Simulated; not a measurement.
# Sc₂S₃O₁₂: crystal structure

Sc₂S₃O₁₂ (space group R3̄c, No. 167); a = 8.781 Å and c = 22.704 Å. This is the relaxed structure, by PBEsol.

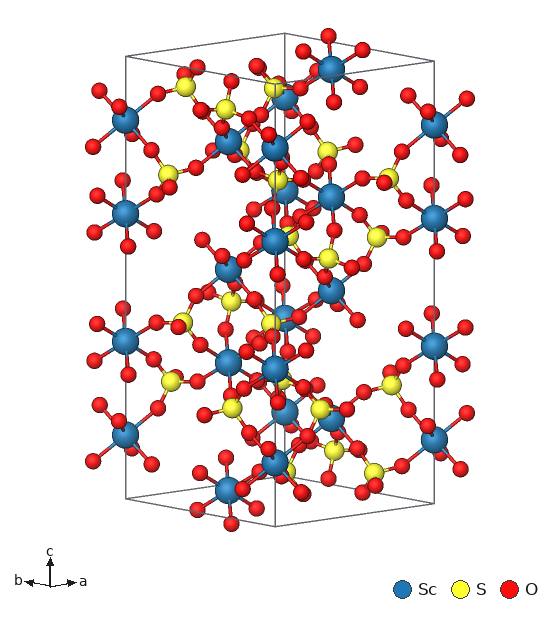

Thin lines mark the conventional cell. Atoms beyond the cell are drawn where they complete the neighbours of those inside.

Each Sc has six O neighbours, 2.06–2.07 Å away, at the corners of an octahedron. Each S has four O neighbours, 1.48 Å away, at the corners of a tetrahedron. No two ScO₆ octahedra have an atom in common. No two SO₄ tetrahedra have an atom in common. Each O is bound to one S and one Sc. Taken together, the bonds run through the whole crystal in three dimensions.

With 6 formula units in a cell of 1515.9 Å³ the density is 2.48 g/cm³. The structure is taken as given: this run doesn't tell whether it is the form that the compound takes at room conditions.

The run (cell relaxation, PBEsol, Sc2S3O12, 34 atoms, k-mesh 4×4×4, cutoff 420 eV) took 81 s on 4 threads of Intel Xeon Platinum 8488C (Sapphire Rapids), shared host.
